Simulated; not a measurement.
# K₄Br₂O: the ¹⁷O central transition at 7.05 and 14.1 T

K₄Br₂O (space group I4/mmm, No. 139). The field gradients at the nuclei come from a PBE calculation by the program. ¹⁷O has spin 5/2. Drawn is its central transition under fast spinning, to second order in the quadrupolar coupling, with 0.25 ppm of broadening; dotted lines mark the isotropic shift.

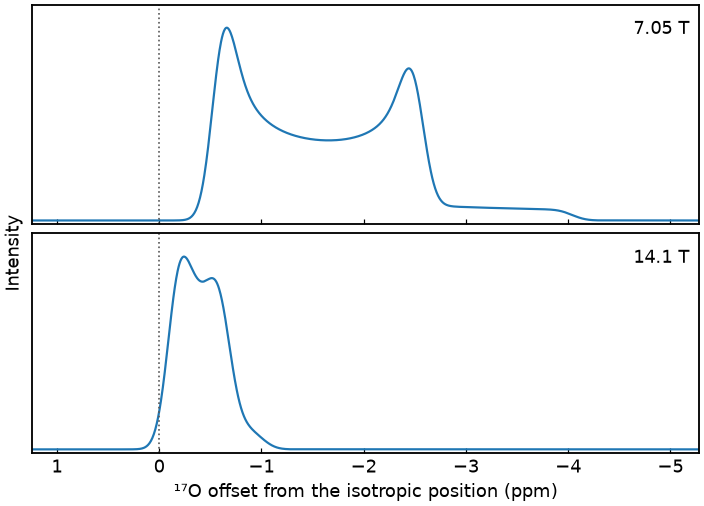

```
site       neighbours  atoms in the computed cell  C_Q (MHz)     η
   O  six K at 2.57 Å                           1       0.67  0.00
```

The steps and horns of the line aren't separate sites; they belong to crystallites turned differently against the field. The second-order effect pulls the line to the right of its isotropic position, the centre of gravity of O by 1.6 ppm at 7.05 T and by 0.4 ppm at 14.1 T. In ppm it falls with the square of the field, so the width shrinks by the same factor, 4.0.

Run time: 2.6 s on 4 threads of Arm Neoverse V2, shared host (SCF and fields at the nuclei, PBE, K4Br2O, 7 atoms, k-mesh 5×5×5, cutoff 420 eV).
